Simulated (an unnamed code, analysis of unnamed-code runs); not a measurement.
# How often does O try the jump in TaAlO4 (C2/m)?

Aim: the prefactor of a hop in TaAlO4 (C2/m) (V_O hop (2.5 Å), charge 0) from the modes of the moving atom at the start and at the top of a path found beforehand. Model: a cell of 48 host atoms with 1 O taken out.

Main program and level: unnamed code; plane-wave PAW DFT, LDA; finite-difference force constants of the moving atom alone.

**1. The structure**

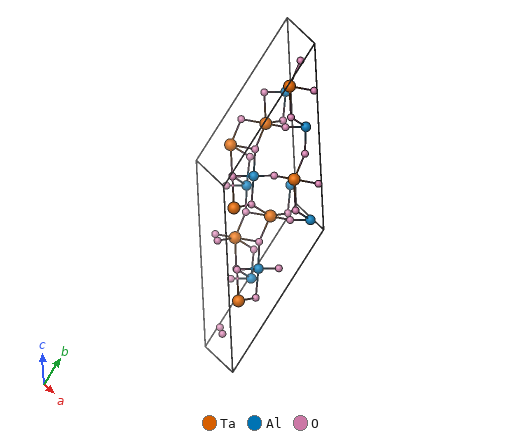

The starting structure, seen from a free direction (tantalum orange, aluminium blue, oxygen pink). Bonds to atoms that aren't drawn are left out.

The cell holds 47 atoms: 8 Ta, 8 Al and 31 O. Its edges and angles: a = 7.420 Å, b = 11.800 Å, c = 12.622 Å, α = 35.2°, β = 95.8°, γ = 78.5°. It derives from TaAlO4 (space group C2/m). Nearest the centre at fractional (0.610, 0.562, 0.640): O20 at 1.23 Å, Al16 at 1.50 Å, Ta3 at 1.61 Å, O44 at 2.35 Å, O26 at 2.37 Å, Al10 at 2.43 Å, O36 at 2.44 Å, O39 at 2.75 Å.

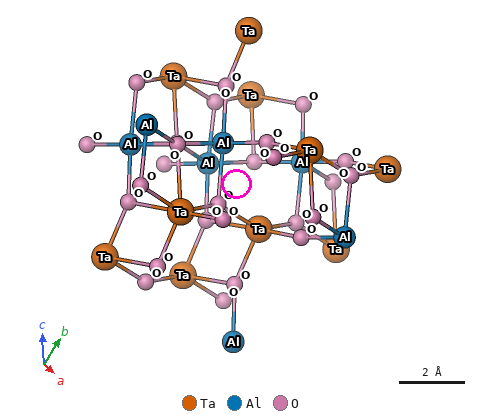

The atoms within 5 Å of the centre. A ring marks the middle of the ideal hop wherever no atom is near it.

The cell's shortest repeat is 7.4 Å.

**2. Vibrations of the moving atom at the start point**

Harmonic transition-state theory takes the prefactor from the modes at the minimum and at the top. Only the moving atom is displaced, by 0.02 Å, which takes six displaced runs and a reference; the host's atoms are held.

File q0.start.modes/input.yaml:

```yaml
crystal:
  lattice:
    - [-1.95138911, 3.74990733, 6.0985647]
    - [10.10038375, 0.0, 6.1005977]
    - [12.05177286, 3.74990733, 0.00203299]
  atoms:
    - { symbol: Ta, position: [0.06250872, 0.16885251, 0.43606745] }
    - { symbol: Ta, position: [0.06329682, 0.16801305, 0.9359017] }
    - { symbol: Ta, position: [0.5621474, 0.67113447, 0.43704327] }
    - { symbol: Ta, position: [0.56318602, 0.6681703, 0.93674623] }
    - { symbol: Ta, position: [0.43586557, 0.33267172, 0.06208637] }
    - { symbol: Ta, position: [0.43594527, 0.33250233, 0.56330167] }
    - { symbol: Ta, position: [0.93550116, 0.83096912, 0.06376128] }
    - { symbol: Ta, position: [0.9371094, 0.83142034, 0.56334213] }
    - { symbol: Al, position: [0.30980965, 0.51102649, 0.18989495] }
    - { symbol: Al, position: [0.30957733, 0.51042847, 0.68963536] }
    - { symbol: Al, position: [0.80976191, 0.01161909, 0.18942776] }
    - { symbol: Al, position: [0.80937218, 0.01147053, 0.68945918] }
    - { symbol: Al, position: [0.18537987, 0.99365979, 0.30467439] }
    - { symbol: Al, position: [0.18949562, 0.98876068, 0.80978071] }
    - { symbol: Al, position: [0.68787584, 0.48931749, 0.31137753] }
    - { symbol: Al, position: [0.69444331, 0.48458082, 0.81373825] }
    - { symbol: O, position: [0.2795333, 0.92535424, 0.21817906] }
    - { symbol: O, position: [0.28045741, 0.92178913, 0.71880597] }
    - { symbol: O, position: [0.78067394, 0.42270688, 0.21858577] }
    - { symbol: O, position: [0.78102622, 0.42382357, 0.71967114] }
    - { symbol: O, position: [0.21737721, 0.57753007, 0.28149682] }
    - { symbol: O, position: [0.22198807, 0.58143869, 0.77720444] }
    - { symbol: O, position: [0.71995472, 0.08015394, 0.27923775] }
    - { symbol: O, position: [0.71778864, 0.07719847, 0.78185465] }
    - { symbol: O, position: [0.40450461, 0.46234005, 0.09588101] }
    - { symbol: O, position: [0.40321757, 0.46383003, 0.59597142] }
    - { symbol: O, position: [0.90403711, 0.96348125, 0.09518323] }
    - { symbol: O, position: [0.90338612, 0.96344654, 0.59478027] }
    - { symbol: O, position: [0.09760986, 0.03563304, 0.40507638] }
    - { symbol: O, position: [0.0953004, 0.03687695, 0.90401253] }
    - { symbol: O, position: [0.59178923, 0.53487548, 0.407422] }
    - { symbol: O, position: [0.5941282, 0.53914213, 0.9015659] }
    - { symbol: O, position: [0.30443298, 0.16886091, 0.18888167] }
    - { symbol: O, position: [0.30688578, 0.16622194, 0.69240416] }
    - { symbol: O, position: [0.80573423, 0.66640088, 0.19350909] }
    - { symbol: O, position: [0.81028486, 0.66299919, 0.69470738] }
    - { symbol: O, position: [0.19192369, 0.33390832, 0.30733867] }
    - { symbol: O, position: [0.19196576, 0.33387422, 0.80721693] }
    - { symbol: O, position: [0.69200522, 0.83610664, 0.30719175] }
    - { symbol: O, position: [0.6919219, 0.83390962, 0.80735575] }
    - { symbol: O, position: [0.06303974, 0.79745307, 0.43959233] }
    - { symbol: O, position: [0.05964352, 0.7971494, 0.93962128] }
    - { symbol: O, position: [0.55975267, 0.29730504, 0.43951485] }
    - { symbol: O, position: [0.55959148, 0.30086434, 0.93616978] }
    - { symbol: O, position: [0.43868056, 0.70244495, 0.06066092] }
    - { symbol: O, position: [0.9379665, 0.20222103, 0.06118143] }
    - { symbol: O, position: [0.93860619, 0.20254015, 0.56056999] }
  symmetry: { detect: false }
basis:
  ecutwfc: 420
  xc_grid: 2
hamiltonian:
  xc: lda
kpoints:
  mp_grid: { grid: [1, 1, 1] }
scf:
  occupations: { method: fixed }
  max_iter: 80
phonons:
  supercell: [1, 1, 1]
  displaced_sites: [19]
  amplitude: 0.02
```

On the command line:

```bash
$ dft run input.yaml --threads 4 --pin off --max-ram 7536MiB --backend cpu --events-out ev --progress --plain --runs-dir out
```

Numbers of over 12 decimals in the logs are rounded to 6 here.

The program printed:

```text
[... repeated set-up lines and file paths are left out, and long positions are rounded to six places ...]
Engine: dft, aarch64-unknown-linux-gnu
Pseudopotentials: kind: paw
Pseudopotential: Ta, paw, valence charge 13, recommended cutoff 420 eV (normal), Ta.paw
Pseudopotential: Al, paw, valence charge 3, recommended cutoff 420 eV (normal), Al.paw
Pseudopotential: O, paw, valence charge 6, recommended cutoff 420 eV (normal), O.paw
Functional definition: SPW92
  exchange = slater_x
  correlation = pw_c
Crystal: 47 atoms, lattice volume = 551.255 Å³
Basis set: ecut = 420 eV, 10815 PW (Γ), exchange–correlation on 100×160×180 points (8 copies of the dense FFT grid, shifted against one another)
Bands: 204, of which v1, the nominal top of the filled ones, is band 157 counted from 1 (156 counted from 0)
Symmetry: 1 space group operations
k-points: 1
Non-local potential: Ta, projectors of the file, l = 0: 3, l = 1: 2, l = 2: 2, l = 3: 1
Non-local potential: Al, projectors of the file, l = 0: 2, l = 1: 2, l = 2: 1
Non-local potential: O, projectors of the file, l = 0: 2, l = 1: 2, l = 2: 1
PAW form: soft (Blöchl's): semilocal exchange-correlation on the pseudo side does not see the compensation charge
PAW frozen core: Ta, regenerated for the run's functional, and the local potential with it (the file was generated under x = pbe(κ = 0.804, μ = 0.219515), c = pbe(β = 0.066725))
PAW frozen core: Al, regenerated for the run's functional, and the local potential with it (the file was generated under x = pbe(κ = 0.804, μ = 0.219515), c = pbe(β = 0.066725))
PAW frozen core: O, regenerated for the run's functional, and the local potential with it (the file was generated under x = pbe(κ = 0.804, μ = 0.219515), c = pbe(β = 0.066725))
PAW one-centre angular grid: Ta, 590 points (default); XC on 64 Gauss nodes
PAW one-centre angular grid: Al, 110 points (default); XC on 64 Gauss nodes
PAW one-centre angular grid: O, 110 points (default); XC on 64 Gauss nodes
Initial density: superposition of atomic densities (neutral atoms: chi_scale 0, normalization atom), corrected by the library's trained network
Initial wavefunctions: pseudopotential atomic-orbital guess
Functional: x = slater, c = lda
SCF iter   1: F=—  HF=-98839.075068 eV  |F-HF|=—  |Δ(HF+E_count)|=         —  Δρ=2.04e-2  dr2=2.54e0  ethr=1.77e-3  ⟨swp⟩=5.0  Hψ=717  notcnv=0  defer=45
preconditioner: auto → Resta (q_TF=auto, 2.484 Å⁻¹)  ε∞=4.7  [insulator: Δε(μ)=1.957 eV  Ē_g=12.921 eV  n_scr=128 (ndim 8)  ℏωp=25.0 eV  f_vac=0.094  ε∞_Penn≈4.7]
SCF iter   2: F=—  HF=-98838.511316 eV  |F-HF|=—  |Δ(HF+E_count)|=   5.64e-1  Δρ=6.99e-3  dr2=2.38e-1  ethr=8.10e-4  ⟨swp⟩=2.0  Hψ=331  notcnv=0  defer=43
SCF iter   3: F=—  HF=-98838.461180 eV  |F-HF|=—  |Δ(HF+E_count)|=   5.01e-2  Δρ=2.86e-3  dr2=6.71e-2  ethr=7.57e-5  ⟨swp⟩=2.0  Hψ=258  notcnv=0  defer=45
SCF iter   4: F=—  HF=-98838.444481 eV  |F-HF|=—  |Δ(HF+E_count)|=   1.67e-2  Δρ=1.85e-3  dr2=2.07e-2  ethr=2.14e-5  ⟨swp⟩=2.0  Hψ=246  notcnv=0  defer=45
SCF iter   5: F=—  HF=-98838.439180 eV  |F-HF|=—  |Δ(HF+E_count)|=   5.30e-3  Δρ=3.44e-4  dr2=1.22e-3  ethr=6.59e-6  ⟨swp⟩=3.0  Hψ=346  notcnv=0  defer=40
SCF iter   6: F=—  HF=-98838.438935 eV  |F-HF|=—  |Δ(HF+E_count)|=   2.45e-4  Δρ=2.25e-4  dr2=2.75e-4  ethr=3.89e-7  ⟨swp⟩=2.0  Hψ=270  notcnv=0  defer=39
SCF iter   7: F=—  HF=-98838.438898 eV  |F-HF|=—  |Δ(HF+E_count)|=   3.74e-5  Δρ=6.42e-5  dr2=3.29e-5  ethr=8.77e-8  ⟨swp⟩=2.0  Hψ=286  notcnv=0  defer=39
SCF iter   8: F=—  HF=-98838.438883 eV  |F-HF|=—  |Δ(HF+E_count)|=   1.41e-5  Δρ=1.82e-5  dr2=2.58e-6  ethr=1.05e-8  ⟨swp⟩=2.0  Hψ=255  notcnv=0  defer=38
SCF iter   9: F=—  HF=-98838.438881 eV  |F-HF|=—  |Δ(HF+E_count)|=   2.58e-6  Δρ=1.31e-5  dr2=8.84e-7  ethr=8.21e-10  ⟨swp⟩=2.0  Hψ=305  notcnv=0  defer=38
SCF iter  10: F=—  HF=-98838.438881 eV  |F-HF|=—  |Δ(HF+E_count)|=   3.22e-9  Δρ=5.88e-6  dr2=1.97e-7  ethr=2.82e-10  ⟨swp⟩=2.0  Hψ=287  notcnv=0  defer=38
[...]
SCF 1 converged in 13 iterations: F = -98838.438881 eV  dr2 = 3.95e-10
  greatest PAW one-centre occupation: 1.000 electrons in one spin orbital (limit 2), on the Ta atom at site 6 (counted from 0), in its partial waves of l = 0
Initial density: handed on by an earlier stage of this run
Initial wavefunctions: those handed on with the density
[...]
SCF 2 converged in 10 iterations: F = -98838.436291 eV  dr2 = 5.11e-11
[...]
SCF 3 converged in 6 iterations: F = -98838.436395 eV  dr2 = 7.59e-11
[...]
SCF 4 converged in 10 iterations: F = -98838.432570 eV  dr2 = 6.84e-11
[...]
SCF 5 converged in 8 iterations: F = -98838.432598 eV  dr2 = 2.64e-11
[...]
SCF iter   9: F=—  HF=-98838.437550 eV  |F-HF|=—  |Δ(HF+E_count)|=  1.46e-11  Δρ=1.72e-7  dr2=1.78e-10  ethr=1.00e-12  ⟨swp⟩=2.0  Hψ=257  notcnv=0  defer=38
SCF iter  10: F=-98838.437550 eV  HF=-98838.437550 eV  |F-HF|=2.91e-11  |Δ(HF+E_count)|=  7.28e-11  Δρ=5.32e-8  dr2=2.21e-11  ethr=1.00e-12  ⟨swp⟩=4.0  Hψ=599  notcnv=0
SCF 6 converged in 10 iterations: F = -98838.437550 eV  dr2 = 2.21e-11
iter 1 solved again at ethr=6.85e-10 eV; its pass at ethr=3.10e-3 eV (dr2=2.15e-6 eV) is discarded
SCF iter   1: F=—  HF=-98838.437486 eV  |F-HF|=—  |Δ(HF+E_count)|=         —  Δρ=3.89e-5  dr2=1.49e-6  ethr=6.85e-10  ⟨swp⟩=4.0  Hψ=707  notcnv=0  defer=38
SCF iter   2: F=—  HF=-98838.437486 eV  |F-HF|=—  |Δ(HF+E_count)|=   1.35e-8  Δρ=1.91e-5  dr2=2.40e-7  ethr=4.75e-10  ⟨swp⟩=2.0  Hψ=290  notcnv=0  defer=38
SCF iter   3: F=—  HF=-98838.437486 eV  |F-HF|=—  |Δ(HF+E_count)|=   4.79e-8  Δρ=9.01e-6  dr2=5.35e-8  ethr=7.65e-11  ⟨swp⟩=2.0  Hψ=289  notcnv=0  defer=38
SCF iter   4: F=—  HF=-98838.437486 eV  |F-HF|=—  |Δ(HF+E_count)|=   1.66e-8  Δρ=5.04e-7  dr2=1.33e-9  ethr=1.70e-11  ⟨swp⟩=2.0  Hψ=279  notcnv=0  defer=38
SCF iter   5: F=—  HF=-98838.437486 eV  |F-HF|=—  |Δ(HF+E_count)|=    0.00e0  Δρ=3.56e-7  dr2=6.03e-10  ethr=1.00e-12  ⟨swp⟩=2.0  Hψ=289  notcnv=0  defer=38
SCF iter   6: F=—  HF=-98838.437486 eV  |F-HF|=—  |Δ(HF+E_count)|=  1.16e-10  Δρ=1.48e-7  dr2=1.06e-10  ethr=1.00e-12  ⟨swp⟩=1.0  Hψ=166  notcnv=0  defer=38
SCF iter   7: F=-98838.437486 eV  HF=-98838.437486 eV  |F-HF|=7.28e-11  |Δ(HF+E_count)|=  2.91e-11  Δρ=6.28e-8  dr2=2.32e-11  ethr=1.00e-12  ⟨swp⟩=4.0  Hψ=637  notcnv=0
SCF 7 converged in 7 iterations: F = -98838.437486 eV  dr2 = 2.32e-11
SCF converged after 13 iterations
Free energy (F): -98838.438881 eV
Harris-Foulkes:  -98838.438881 eV  (|F-HF|=0.00e0)
Internal energy: -98838.438881 eV  (E = F + TS)
E sigma→0 (E₀):  -98838.438881 eV
Fermi energy:    9.093928 eV
--- Per-component energies (eV) ---
  E_band       = -2147.886135
  E_kinetic    = 8571.814794
  E_local      = -21790.083642  (includes V_loc(G=0)·N_el)
  E_nonlocal   = 1797.425058
  E_hartree    = 8088.208303
  E_xc         = -4302.603387
  E_vxc        = -4764.590409  (∫ρ·V_xc dr)
  E_paw        = -73317.364957  (= ΣΔE_a)
  E_vpaw       = -2138.948524  (= ΣTr[D̂ρ^β])
  E_aug_tail   = 0.079616  (compensation charges beyond the density's cutoff)
  E_ewald      = -17891.436187
  E_core_change = 5.521521  (= ΣΔE_core)
  E_smearing   = -0.000000  (= −TS)
  E_closure    = 0.000000  (closes the sum)
  Σ components = -98838.438881   (vs F -98838.438881, Δ=0.00e0)
--- Forces (eV/Å), atoms counted from 1 ---
  atom   1  Ta     0.00452846     0.00243266     0.00389645
  atom   2  Ta    -0.00173902     0.00036799    -0.00465378
  atom   3  Ta    -0.00618630     0.00060288    -0.01156476
  [... 6 atoms left out ...]
  atom  10  Al    -0.00739033    -0.00144110    -0.00421672
  [... 5 atoms left out ...]
  atom  16  Al     0.00335646     0.00152123     0.00214534
  atom  17  O      0.00041685    -0.00031505     0.00055749
  [... 2 atoms left out ...]
  atom  20  O      0.00043576    -0.00093145     0.00135315
  [... 5 atoms left out ...]
  atom  26  O      0.00419222    -0.00013028     0.00127487
  [... 9 atoms left out ...]
  atom  36  O      0.00031528    -0.00112213    -0.00086370
  [... 2 atoms left out ...]
  atom  39  O      0.00042411     0.00022150     0.00520520
  [... 4 atoms left out ...]
  atom  44  O      0.00293091    -0.00215678    -0.00033757
  [... 1 atom left out ...]
  atom  46  O      0.00237070     0.00047737    -0.00064482
  [... 1 atom left out ...]
  max |Σ_I F_I| component: 4.82e-6 eV/Å
--- Band table (eV) ---
  k-point 0: bands = ["-60.2390", "-60.2313", "-60.2297", "-60.2281", [... 196 left out ...] "16.0299", "16.6916", "16.7047", "16.8101"]
--- Phonons: 6 displaced members + reference (amplitude 0.02 Å, Σ member SCF iterations 51) ---
  symmetry images taken by strict's conditions (phonons.symmetry_images: auto; settled by no image being taken that strict refuses)
  force constants formed among 1 of 47 sites (O 19); the other 46 at rest. The modes move the named sites alone.
  the frequencies, the zero-point energy and the sums are of the block with the acoustic sum rule laid on its rows. Row sums over every site: 2.3e-4 eV/Å² at the most
  transpose residual: 1.2e-3 eV/Å²
  largest component of a force at the reference: 1.4e-3 eV/Å on a named site, 1.2e-2 eV/Å on a site at rest
  frequencies among the named sites at Γ of the cell (cm⁻¹): 332.78 464.60 735.27
  unstable modes among the named sites: 0
  frequencies as built, with no sum rule (cm⁻¹): 332.79 464.59 735.27
  zero-point energy: 0.095012 eV/cell   skipped modes (ω ≤ 0): 0
  not written: the harmonic force-constant file, the file of eigenvectors (these modes' are written with the force constants), the density of states and the dispersion, which are of every site
```

Run time: 20 s. Hardware: 4 threads of Arm Neoverse V2, shared host; peak memory 0.71 GiB.

This step gave:

```
free energy                : -98838.4389 eV
frequencies of moving atom : 332.8, 464.6, 735.3 cm⁻¹ (negative: imaginary)
```

The three modes are 333, 465 and 735 cm⁻¹: all real, a minimum for this atom with the others held.

[end of part 1 of 2]

[Logs are printed without paths, hosts, clocks, repeated set-up lines and the standing remarks that a program may print on its own settings, such as how far it seeks lower states.]

[Hosts, paths, dates, database ids (printed as entryN), source tags and the programs' standing remarks are cut or masked in the printed files.]
